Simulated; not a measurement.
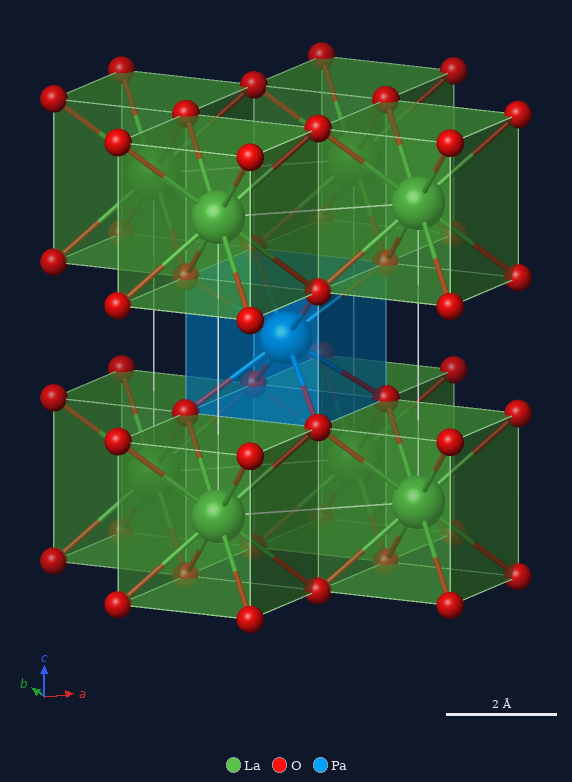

Figure 1. The structure as given in the input (polyhedral view of the cell of the calculation, seen slightly off an axis; polyhedra are completed across the faces of the cell).

LaPaO₄: geometry relaxation

- system: LaPaO₄ (P4/mmm, 6 atoms in the cell)
- method: DFT PBEsol, scalar-relativistic, plane waves, PAW, no spin polarisation

The structure derives from a Materials Project entry. It belongs to a series of runs on one base structure; here: volume 13.696 Å³/atom.

**Log**
```
band count auto-derived: 34 (N_el = 48.0; filled up to band 24; 30 by the electrons, moments and atoms)
Engine: dft, aarch64-unknown-linux-gnu
Pseudopotentials: kind: paw
Pseudopotential: La, paw, valence charge 11, recommended cutoff 420 eV (normal), La.paw
Pseudopotential: O, paw, valence charge 6, recommended cutoff 420 eV (normal), O.paw
Pseudopotential: Pa, paw, valence charge 13, recommended cutoff 420 eV (normal), Pa.paw
Functional definition: PBEsol
  exchange = pbesol_x
  correlation = pbesol_c
Crystal: 6 atoms, lattice volume = 82.178 Å³
Basis set: ecut = 420 eV, 1611 PW (Γ), exchange–correlation on 54×54×80 points (8 copies of the dense FFT grid, shifted against one another)
Bands: 34, of which v1, the nominal top of the filled ones, is band 24 counted from 1 (23 counted from 0)
Symmetry: 16 space group operations
Space group: P4/mmm (ITA 123), of the structure as read, at distance tolerance 4.3e-5 Å
k-points: 30 of 144
Non-local potential: La, projectors of the file, l = 0: 3, l = 1: 2, l = 2: 2, l = 3: 3
Non-local potential: O, projectors of the file, l = 0: 2, l = 1: 2, l = 2: 1
Non-local potential: Pa, projectors of the file, l = 0: 3, l = 1: 2, l = 2: 2, l = 3: 3
PAW form: soft (Blöchl's): semilocal exchange-correlation on the pseudo side does not see the compensation charge
PAW frozen core: La, regenerated for the run's functional, and the local potential with it (the file was generated under x = pbe(κ = 0.804, μ = 0.2195149727645171), c = pbe(β = 0.06672455060314922))
PAW frozen core: O, regenerated for the run's functional, and the local potential with it (the file was generated under x = pbe(κ = 0.804, μ = 0.2195149727645171), c = pbe(β = 0.06672455060314922))
PAW frozen core: Pa, regenerated for the run's functional, and the local potential with it (the file was generated under x = pbe(κ = 0.804, μ = 0.2195149727645171), c = pbe(β = 0.06672455060314922))
PAW one-centre angular grid: La, 590 points (default); XC on 64 Gauss nodes
PAW one-centre angular grid: O, 110 points (default); XC on 64 Gauss nodes
PAW one-centre angular grid: Pa, 590 points (default); XC on 64 Gauss nodes
Initial density: superposition of atomic densities (neutral atoms: chi_scale 0, normalization atom), corrected by the library's trained network
Initial wavefunctions: pseudopotential atomic-orbital guess
Functional: x = pbesol(κ = 0.804, μ = 0.12345679012345678), c = pbesol(β = 0.046)
SCF iter   1: F=—  HF=-21883.750097 eV  |F-HF|=—  |Δ(HF+E_count)|=         —  Δρ=2.05e-2  dr2=3.71e-1  ethr=1.77e-3  ⟨swp⟩=4.9  Hψ=4242  notcnv=0
preconditioner: auto → Resta (q_TF=auto, 2.494 Å⁻¹)  ε∞=6.1  [insulator: Δε(μ)=2.075 eV  Ē_g=12.084 eV  σ=0.050 eV  W_gap=1.00  n_scr=20 (ndim 8)  ℏωp=27.2 eV  f_vac=0.028  D(μ)=0.00/eV (n_scr^D=0)  ε∞_Penn≈6.1]
SCF iter   2: F=—  HF=-21883.713144 eV  |F-HF|=—  |Δ(HF+E_count)|=   3.70e-2  Δρ=1.12e-2  dr2=1.12e-1  ethr=7.72e-4  ⟨swp⟩=2.2  Hψ=1883  notcnv=0  defer=98
SCF iter   3: F=—  HF=-21883.695631 eV  |F-HF|=—  |Δ(HF+E_count)|=   1.75e-2  Δρ=2.21e-3  dr2=2.13e-3  ethr=2.33e-4  ⟨swp⟩=2.0  Hψ=1474  notcnv=0  defer=101
SCF iter   4: F=—  HF=-21883.697029 eV  |F-HF|=—  |Δ(HF+E_count)|=   1.40e-3  Δρ=8.79e-4  dr2=1.15e-3  ethr=4.44e-6  ⟨swp⟩=2.0  Hψ=1838  notcnv=0  defer=101
SCF iter   5: F=—  HF=-21883.696915 eV  |F-HF|=—  |Δ(HF+E_count)|=   1.14e-4  Δρ=4.37e-4  dr2=2.65e-4  ethr=2.41e-6  ⟨swp⟩=1.4  Hψ=932  notcnv=0  defer=101
SCF iter   6: F=—  HF=-21883.696918 eV  |F-HF|=—  |Δ(HF+E_count)|=   2.68e-6  Δρ=7.76e-5  dr2=7.39e-6  ethr=5.52e-7  ⟨swp⟩=2.1  Hψ=1246  notcnv=0  defer=101
SCF iter   7: F=—  HF=-21883.696886 eV  |F-HF|=—  |Δ(HF+E_count)|=   3.21e-5  Δρ=2.59e-5  dr2=8.93e-7  ethr=1.54e-8  ⟨swp⟩=2.1  Hψ=1451  notcnv=0  defer=101
SCF iter   8: F=-21883.696886 eV  HF=-21883.696886 eV  |F-HF|=2.28e-9  |Δ(HF+E_count)|=   1.79e-7  Δρ=3.14e-6  dr2=1.76e-8  ethr=2.08e-10  ⟨swp⟩=9.9  Hψ=5145  notcnv=0
SCF 1 converged in 8 iterations: F = -21883.696886 eV  dr2 = 1.76e-8
  greatest PAW one-centre occupation: 0.987 electrons in one spin orbital (limit 2), on the Pa atom at site 5 (counted from 0), in its partial waves of l = 0
relax step   1: F+E_penalty+E_count = -21883.69688581 eV  Δ(F+E_penalty+E_count) = +0.000e0 eV  max|allowed force component| = 1.429e-2 eV/Å  Δτ_max = 0.0000 Å  P = +0.020 GPa  Ω = 82.178 Å³  fix = [volume]  reactions: volume +0.020 GPa  (8 SCF iters, dr2 threshold 1.00e-7 eV, accepted)
Basis set: ecut = 420 eV, 1603 PW (Γ), exchange–correlation on 54×54×80 points (8 copies of the dense FFT grid, shifted against one another)
Initial density: handed on by an earlier stage of this run
Initial wavefunctions: those handed on with the density
iter 1 solved again at ethr=3.76e-8 eV; its pass at ethr=3.10e-3 eV (dr2=1.80e-5 eV) is discarded
SCF iter   1: F=—  HF=-21883.696691 eV  |F-HF|=—  |Δ(HF+E_count)|=         —  Δρ=2.01e-4  dr2=1.47e-5  ethr=3.76e-8  ⟨swp⟩=3.1  Hψ=6081  notcnv=0
preconditioner: auto → Resta (q_TF=auto, 2.494 Å⁻¹)  ε∞=5.9  [insulator: Δε(μ)=2.395 eV  Ē_g=12.261 eV  σ=0.050 eV  W_gap=1.00  n_scr=20 (ndim 8)  ℏωp=27.2 eV  f_vac=0.033  D(μ)=0.00/eV (n_scr^D=0)  ε∞_Penn≈5.9]
SCF iter   2: F=—  HF=-21883.696657 eV  |F-HF|=—  |Δ(HF+E_count)|=   3.44e-5  Δρ=1.06e-4  dr2=4.00e-6  ethr=3.07e-8  ⟨swp⟩=1.2  Hψ=1122  notcnv=0
SCF iter   3: F=—  HF=-21883.696657 eV  |F-HF|=—  |Δ(HF+E_count)|=   5.83e-7  Δρ=3.04e-5  dr2=7.16e-7  ethr=8.33e-9  ⟨swp⟩=2.1  Hψ=1712  notcnv=0
SCF iter   4: F=—  HF=-21883.696657 eV  |F-HF|=—  |Δ(HF+E_count)|=   7.16e-8  Δρ=1.15e-5  dr2=8.31e-8  ethr=1.49e-9  ⟨swp⟩=2.0  Hψ=1379  notcnv=0
SCF iter   5: F=-21883.696657 eV  HF=-21883.696657 eV  |F-HF|=1.77e-9  |Δ(HF+E_count)|=   1.24e-8  Δρ=3.33e-6  dr2=5.62e-9  ethr=1.36e-10  ⟨swp⟩=4.3  Hψ=3081  notcnv=0
SCF 2 converged in 5 iterations: F = -21883.696657 eV  dr2 = 5.62e-9
relax step   2: F+E_penalty+E_count = -21883.69665716 eV  Δ(F+E_penalty+E_count) = +2.287e-4 eV  max|allowed force component| = 3.015e-2 eV/Å  Δτ_max = 0.0015 Å  P = -0.027 GPa  Ω = 82.178 Å³  fix = [volume]  (5 SCF iters, dr2 threshold 6.51e-8 eV, rejected (line search))
iter 1 solved again at ethr=1.84e-8 eV; its pass at ethr=3.10e-3 eV (dr2=8.82e-6 eV) is discarded
SCF iter   1: F=—  HF=-21883.696968 eV  |F-HF|=—  |Δ(HF+E_count)|=         —  Δρ=1.42e-4  dr2=7.37e-6  ethr=1.84e-8  ⟨swp⟩=3.1  Hψ=5974  notcnv=0
preconditioner: auto → Resta (q_TF=auto, 2.494 Å⁻¹)  ε∞=5.9  [insulator: Δε(μ)=2.392 eV  Ē_g=12.262 eV  σ=0.050 eV  W_gap=1.00  n_scr=20 (ndim 8)  ℏωp=27.2 eV  f_vac=0.033  D(μ)=0.00/eV (n_scr^D=0)  ε∞_Penn≈5.9]
SCF iter   2: F=—  HF=-21883.696931 eV  |F-HF|=—  |Δ(HF+E_count)|=   3.67e-5  Δρ=7.57e-5  dr2=2.09e-6  ethr=1.54e-8  ⟨swp⟩=1.2  Hψ=1099  notcnv=0
SCF iter   3: F=—  HF=-21883.696932 eV  |F-HF|=—  |Δ(HF+E_count)|=   1.16e-6  Δρ=3.51e-5  dr2=1.07e-6  ethr=4.35e-9  ⟨swp⟩=2.1  Hψ=1715  notcnv=0
SCF iter   4: F=—  HF=-21883.696932 eV  |F-HF|=—  |Δ(HF+E_count)|=   1.58e-7  Δρ=7.46e-6  dr2=2.08e-8  ethr=2.24e-9  ⟨swp⟩=2.0  Hψ=1317  notcnv=0
SCF iter   5: F=—  HF=-21883.696932 eV  |F-HF|=—  |Δ(HF+E_count)|=   1.58e-8  Δρ=1.20e-6  dr2=8.89e-10  ethr=4.33e-11  ⟨swp⟩=2.0  Hψ=1639  notcnv=0
SCF iter   6: F=-21883.696932 eV  HF=-21883.696932 eV  |F-HF|=2.91e-11  |Δ(HF+E_count)|=  5.97e-10  Δρ=2.53e-7  dr2=7.69e-11  ethr=1.00e-12  ⟨swp⟩=4.5  Hψ=3380  notcnv=0
SCF 3 converged in 6 iterations: F = -21883.696932 eV  dr2 = 7.69e-11
relax step   3: F+E_penalty+E_count = -21883.69693216 eV  Δ(F+E_penalty+E_count) = -4.636e-5 eV  max|allowed force component| = 8.570e-4 eV/Å  Δτ_max = 0.0005 Å  P = +0.003 GPa  Ω = 82.178 Å³  energy of the carried Pulay correction = +2.113e-15 eV  fix = [volume]  reactions: volume +0.003 GPa  (6 SCF iters, accepted)
Initial wavefunctions: pseudopotential atomic-orbital guess (no wavefunctions were taken with the density)
iter 1 solved again at ethr=2.57e-8 eV; its pass at ethr=3.10e-3 eV (dr2=1.23e-5 eV) is discarded
SCF iter   1: F=—  HF=-21883.696840 eV  |F-HF|=—  |Δ(HF+E_count)|=         —  Δρ=4.54e-6  dr2=2.12e-9  ethr=2.57e-8  ⟨swp⟩=3.8  Hψ=7319  notcnv=0
SCF iter   2: F=—  HF=-21883.696805 eV  |F-HF|=—  |Δ(HF+E_count)|=   3.50e-5  Δρ=2.39e-6  dr2=5.73e-10  ethr=4.42e-12  ⟨swp⟩=3.6  Hψ=2514  notcnv=0
SCF iter   3: F=-21883.696805 eV  HF=-21883.696805 eV  |F-HF|=1.09e-11  |Δ(HF+E_count)|=   1.63e-9  Δρ=5.14e-7  dr2=1.14e-10  ethr=1.00e-12  ⟨swp⟩=8.4  Hψ=4220  notcnv=0
SCF 4 converged in 3 iterations: F = -21883.696805 eV  dr2 = 1.14e-10
relax step   4: F+E_penalty+E_count = -21883.69680548 eV  Δ(F+E_penalty+E_count) = +1.267e-4 eV  max|allowed force component| = 8.332e-4 eV/Å  Δτ_max = 0.0000 Å  P = +0.003 GPa  Ω = 82.178 Å³  fix = [volume]  reactions: volume +0.003 GPa  stress off target by 8.59e-3 GPa on what of the cell is left free  SCF on the basis re-selected at this cell (its energy is not comparable with the rows above)  (3 SCF iters)
```

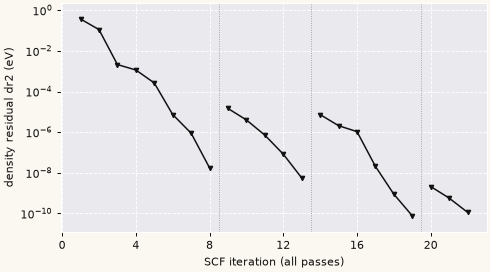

Figure 2. Convergence of the self-consistent field: density residual dr2 against the SCF iteration. The dotted lines part the SCF passes of the relaxation: geometry steps, rejected trials and re-solves on a re-selected basis. The passes take 8, 5, 6 and 3 iterations.

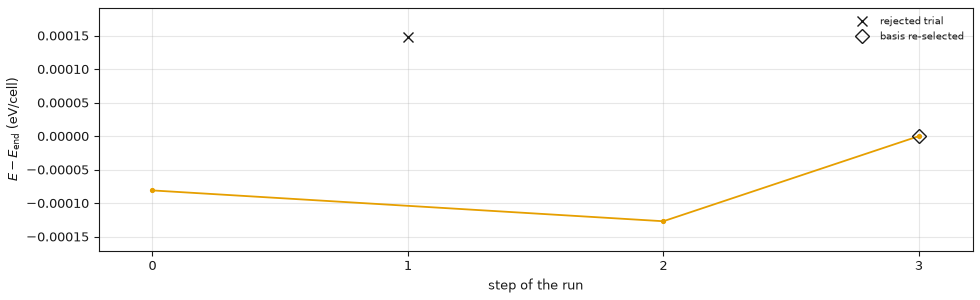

Figure 3. Progress of the relaxation, step by step (the first geometry is step 0 here and step 1 in the log). The atoms keep their places relative to the cell (all moves are under 0.005 Å). The space group stays P4/mmm (No. 123). Over 2 geometry steps the energy falls by next to nothing (0.0 meV per cell of the calculation). Largest force component: 0.014 eV/Å at the start, 0.00083 eV/Å at the end. Pressure: 0.02 GPa at the start and 0.00 GPa at the end. The line search rejected the trial step at point 1 (counted from 0) and went back. A last SCF at the same geometry on a re-selected plane-wave basis shifts the energy by +0.1 meV per cell of the calculation. (Atoms are counted from 1 in the order of the input.)

```
basis re-selected at this cell: Δ(F+E_penalty+E_count) = +1.267e-4 eV, ΔP = -0.000 GPa vs the last step (what re-selecting the basis moved, of the pressure what is left beyond the Pulay correction that the steps carried, after the strain that the cell walked since its last selection, with what the two solves' SCF thresholds leave and, on support functions, any second-order correction that the steps lacked; it is no measure of the basis error at this ecutwfc). This SCF's stress stands 8.59e-3 GPa from its target on what of the cell is left free (relax.cell.stress_tol is 1.00e-1 GPa) and its largest allowed force component is 8.33e-4 eV/Å (relax.f_tol is 1.00e-2 eV/Å): within both
SCF converged after 3 iterations
Free energy (F): -21883.696805 eV
Harris-Foulkes:  -21883.696805 eV  (|F-HF|=1.09e-11)
Internal energy: -21883.696805 eV  (E = F + TS)
E sigma→0 (E₀):  -21883.696805 eV
Fermi energy:    12.769086 eV
--- Per-component energies (eV) ---
  E_band       = 59.964909
  E_kinetic    = 1147.737927
  E_local      = -1908.197100  (includes V_loc(G=0)·N_el)
  E_nonlocal   = 474.790603
  E_hartree    = 680.132708
  E_xc         = -670.015342
  E_vxc        = -707.755594  (∫ρ·V_xc dr)
  E_paw        = -18215.200824  (= ΣΔE_a)
  E_vpaw       = -306.885820  (= ΣTr[D̂ρ^β])
  E_aug_tail   = 0.009688  (compensation charges beyond the density's cutoff)
  E_ewald      = -3393.422888
  E_core_change = 0.468423  (= ΣΔE_core)
  E_smearing   = -0.000000  (= −TS)
  E_closure    = -0.000000  (closes the sum)
  Σ components = -21883.696805   (vs F -21883.696805, Δ=0.00e0)
--- Forces (eV/Å), atoms counted from 1 ---
  atom   1  La     0.00000000     0.00000000     0.00000000
  atom   2  O      0.00000000     0.00000000    -0.00083318
  atom   3  O      0.00000000     0.00000000     0.00083318
  atom   4  O      0.00000000     0.00000000     0.00083318
  atom   5  O      0.00000000     0.00000000    -0.00083318
  atom   6  Pa     0.00000000    -0.00000000     0.00000000
  max |Σ_I F_I| component: 2.78e-17 eV/Å
--- Stress (GPa, compression-positive) ---
       -0.001333       0.000000       0.000000
        0.000000      -0.001333       0.000000
        0.000000       0.000000       0.011546
  P = ⅓ Tr σ = 0.0030 GPa (0.030 kbar)
--- Band table (eV; the first three rows and the last of 30) ---
  k-point 0: bands = ["-28.4770", "-17.8074", "-7.8583", "-5.2223", "-4.9559", "-4.9559", "-4.8816", "-4.1166", "-2.7973", "-1.4608", "-1.4608", "0.6053", "7.0981", "7.1962", "7.1962", "7.3423", "10.1102", "10.1102", "10.4988", "10.5208", "10.5280", "10.5280", "10.5370", "10.5370", "14.4791", "15.0773", "15.0773", "15.5734", "15.5734", "15.5931", "16.0923", "16.1032", "17.2441", "17.3533"]
  k-point 1: bands = ["-28.4768", "-17.8103", "-7.6879", "-5.7036", "-4.9474", "-4.9474", "-4.8196", "-4.1961", "-2.2056", "-1.4871", "-1.4871", "0.2652", "7.4377", "7.4377", "7.4874", "7.7099", "9.3555", "9.3555", "9.9004", "9.9962", "10.6159", "10.6159", "11.0186", "11.0186", "14.4705", "15.0396", "15.0396", "15.4440", "15.6207", "15.6207", "15.9602", "16.5358", "17.0585", "17.3007"]
  k-point 2: bands = ["-28.4767", "-17.8131", "-7.4448", "-6.1762", "-4.9387", "-4.9387", "-4.7370", "-4.2961", "-1.5225", "-1.5133", "-1.5133", "-0.2445", "7.8361", "7.8361", "8.1956", "8.3926", "8.7168", "8.7168", "9.0074", "9.1652", "10.7033", "10.7033", "11.2237", "11.2237", "14.4620", "15.0042", "15.0042", "15.3673", "15.6750", "15.6750", "15.8649", "16.9719", "17.0012", "17.2435"]
  k-point 29: bands = ["-28.3973", "-17.6225", "-7.8173", "-7.8173", "-5.7218", "-5.7218", "-5.2843", "-1.8866", "-1.5195", "-1.5195", "-0.6685", "-0.6685", "7.7411", "8.1459", "8.4541", "9.5198", "9.5726", "9.5726", "9.7603", "9.8994", "10.7806", "10.7806", "11.1711", "11.2611", "13.9644", "14.6480", "14.6480", "15.1875", "15.1875", "15.3021", "16.7620", "16.8519", "17.1111", "17.1111"]
--- Relaxed structure (3 steps of the walk, 2 accepted, 1 SCFs on fresh bases) ---
  F+E_penalty+E_count = -21883.69680548 eV   max|allowed force component| = 8.332e-4 eV/Å   (the final SCF, on the basis selected at the relaxed cell)
  cell:  # Å, volume = 82.1782 Å³
    - [3.8329341161411845, -2.1229429744979435e-35, 0.0]
    - [-2.1229429744979435e-35, 3.8329341161411845, 0.0]
    - [0.0, 0.0, 5.593629031600358]
  atoms:
    - { symbol: La, position: [1.9622781471960036e-37, 3.270463578660006e-38, 3.232083405579187e-21] }
    - { symbol: O, position: [0.5, 3.270463578660001e-38, 0.727232560976053] }
    - { symbol: O, position: [-5.886834441588012e-37, 0.5, 0.27276743902394696] }
    - { symbol: O, position: [0.5, 3.270463578660001e-38, 0.27276743902394696] }
    - { symbol: O, position: [-5.886834441588012e-37, 0.5, 0.727232560976053] }
    - { symbol: Pa, position: [0.5, 0.5, 0.5] }
```

**Trajectory as extended XYZ (Å, eV, eV/Å), 4 frames, from step=1 to step=4**
```
6
Lattice="3.8339 0.0000 0.0000 0.0000 3.8339 0.0000 0.0000 0.0000 5.5908" Properties=species:S:1:pos:R:3:forces:R:3 step=1 energy=-21883.69689 pressure_GPa=0.02
La    0.0000    0.0000    0.0000    0.0000   0.0000   0.0000
O     1.9169    0.0000    4.0653    0.0000   0.0000   0.0143
O     0.0000    1.9169    1.5255    0.0000   0.0000  -0.0143
O     1.9169    0.0000    1.5255    0.0000   0.0000  -0.0143
O     0.0000    1.9169    4.0653    0.0000   0.0000   0.0143
Pa    1.9169    1.9169    2.7954    0.0000   0.0000   0.0000
6
Lattice="3.8303 0.0000 0.0000 0.0000 3.8303 0.0000 0.0000 0.0000 5.6014" Properties=species:S:1:pos:R:3:forces:R:3 step=2 energy=-21883.69666 pressure_GPa=-0.03 accepted=F
La    0.0000    0.0000    0.0000    0.0000   0.0000   0.0000
O     1.9151    0.0000    4.0744    0.0000   0.0000  -0.0301
O     0.0000    1.9151    1.5269    0.0000   0.0000   0.0301
O     1.9151    0.0000    1.5269    0.0000   0.0000   0.0301
O     0.0000    1.9151    4.0744    0.0000   0.0000  -0.0301
Pa    1.9151    1.9151    2.8007    0.0000   0.0000   0.0000
6
Lattice="3.8329 0.0000 0.0000 0.0000 3.8329 0.0000 0.0000 0.0000 5.5936" Properties=species:S:1:pos:R:3:forces:R:3 step=3 energy=-21883.69693 pressure_GPa=0.00
La    0.0000    0.0000    0.0000    0.0000   0.0000   0.0000
O     1.9165    0.0000    4.0679    0.0000   0.0000  -0.0009
O     0.0000    1.9165    1.5258    0.0000   0.0000   0.0009
O     1.9165    0.0000    1.5258    0.0000   0.0000   0.0009
O     0.0000    1.9165    4.0679    0.0000   0.0000  -0.0009
Pa    1.9165    1.9165    2.7968    0.0000   0.0000   0.0000
6
Lattice="3.8329 0.0000 0.0000 0.0000 3.8329 0.0000 0.0000 0.0000 5.5936" Properties=species:S:1:pos:R:3:forces:R:3 step=4 energy=-21883.69680 pressure_GPa=0.00
La    0.0000    0.0000    0.0000    0.0000   0.0000   0.0000
O     1.9165    0.0000    4.0679    0.0000   0.0000  -0.0008
O     0.0000    1.9165    1.5258    0.0000   0.0000   0.0008
O     1.9165    0.0000    1.5258    0.0000   0.0000   0.0008
O     0.0000    1.9165    4.0679    0.0000   0.0000  -0.0008
Pa    1.9165    1.9165    2.7968    0.0000   0.0000   0.0000
```

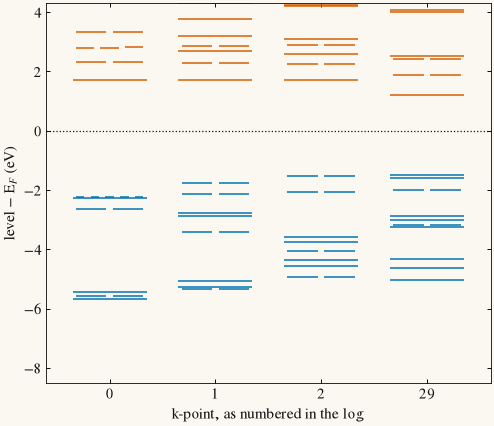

Figure 4. Kohn–Sham levels near the Fermi level (dotted) at the few k-points that the log prints; levels within 0.02 eV of each other stand side by side. Among these points the highest filled and lowest empty levels are 2.70 eV apart; the gap on the full mesh, 2.39 eV, has an edge at a point that isn't printed.

This output came from the following input.

**Input file**
```yaml
crystal:
  lattice:
    - [3.8338926905, 0.0, 0.0]
    - [0.0, 3.8338926905, 0.0]
    - [0.0, 0.0, 5.5908322715]
  atoms:
    - { symbol: La, position: [0.0, 0.0, 0.0] }
    - { symbol: O, position: [0.5, 0.0, 0.7271348966] }
    - { symbol: O, position: [0.0, 0.5, 0.2728651034] }
    - { symbol: O, position: [0.5, 0.0, 0.2728651034] }
    - { symbol: O, position: [0.0, 0.5, 0.7271348966] }
    - { symbol: Pa, position: [0.5, 0.5, 0.5] }
basis:
  ecutwfc: 420
  ecutrho_ratio: 4
kpoints:
  mp_grid: { grid: [6, 6, 4] }
hamiltonian:
  xc: pbesol
scf:
  occupations: { method: gaussian, width: 0.05 }
output:
  forces: true
  stress: true
  eigenvalues: true
relax:
  f_tol: 0.01
  max_steps: 40
  cell: { stress_tol: 0.1, fix: [volume] }
```

Launched with:
```bash
dft run input.yaml --threads 8 --pin off --max-ram 12288MiB --backend cpu --events-out ev --progress --plain --runs-dir out
```

**Summary**

- outcome: converged
- space group (tolerance 0.01 Å): P4/mmm (123)
- electrons treated: 48
- free energy: −21883.6968 eV
- Fermi energy: 12.769 eV
- gap on the k-point mesh: 2.39 eV
- pressure: 0.00 GPa
- final volume: 82.18 Å³
- largest force (length of the vector) at the end: 0.001 eV/Å
- final cell: a = 3.833 Å, b = 3.833 Å, c = 5.594 Å, α = 90.00°, β = 90.00°, γ = 90.00°
- hardware: 8 threads of Arm Neoverse V2, 24 GiB of memory available, shared host
- wall time: 3 s (CPU time 19 s)
- peak memory: 0.56 GiB

**Remarks**

Spin–orbit coupling is left out, which matters for Pa.
